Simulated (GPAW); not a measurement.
CsCu2I3 (Cmcm), treated twice.

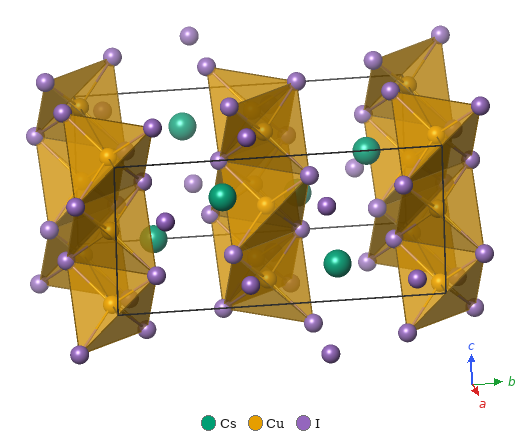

The structure (caesium teal, copper orange, iodine purple). Some periodic images of atoms are drawn too.

```xyz
12
Lattice="5.2739 -6.5862 0.0000 5.2739 6.5862 0.0000 0.0000 0.0000 6.0972" Properties=species:S:1:pos:R:3 pbc="T T T"
Cs    5.2739    2.2683    1.5243
Cs    5.2739   -2.2683    4.5729
Cu    8.9763    0.0000    0.0000
Cu    1.5716    0.0000    3.0486
Cu    1.5716    0.0000    0.0000
Cu    8.9763    0.0000    3.0486
I     5.2739   -5.0003    1.5243
I     5.2739    5.0003    4.5729
I     7.5628   -1.5675    1.5243
I     2.9851    1.5675    4.5729
I     7.5628    1.5675    4.5729
I     2.9851   -1.5675    1.5243
```

The cell and positions come from the Crystallography Open Database and are kept as given unless a step says otherwise. Spin-orbit coupling is left out unless a run names it.

The first (GPAW, G0W0 on LDA, PAW, 2×2×2 mesh, 340 bands, screening to 50 eV, Godby-Needs plasmon pole) moved the gap on the mesh from 1.78 eV to 3.60 eV.

Q: What gap does the second give (GPAW, G0W0 on LDA, PAW, 2×2×2 mesh, 340 bands, screening to 50 eV, full frequency, Hilbert transform)?

3.61 eV, that is +0.01 eV from the first. These two treatments agree here; that need not hold for other pole counts or grids.

These stock PAW sets were not made for GW; the filled d or f shell of I lies in the frozen core, which bears on start and correction.

In the G0W0 run levels were corrected at 1 k point alone, so a gap called «on the mesh» is the least over those, and an edge elsewhere would be missed.

Measured cost of this study's runs, whether or not they are used above (GPAW, LDA, CsCu2I3, 12 atoms, k-mesh 2×2×2, cutoff 600 eV), all on 4 MPI ranks of Intel Xeon 6975P-C (Granite Rapids), shared host:

| run | bands | screening cutoff | frequencies | wall time |
| --- | --- | --- | --- | --- |
| states at fixed density | 350 | – | – | 4.4 min |
| G0W0 | 340 | 50 eV | plasmon pole | 3.3 min |
| G0W0 | 340 | 50 eV | full frequency | 5 min |

Each time is that of one step. Some steps read the files of earlier runs, which need not all be listed here.

[Paths, hosts, dates, memory and timing lines, banners, echoed tables and standing remarks are left out of the program output.]

[Logs are printed without paths, hosts, clocks, repeated set-up lines and the standing remarks that a program may print on its own settings, such as how far it seeks lower states.]

[Runs of the session that timed out or met a known fault of the program may be left out.]

[Hosts, paths, dates, database ids (printed as entryN), source tags and the programs' standing remarks are cut or masked in the printed files.]
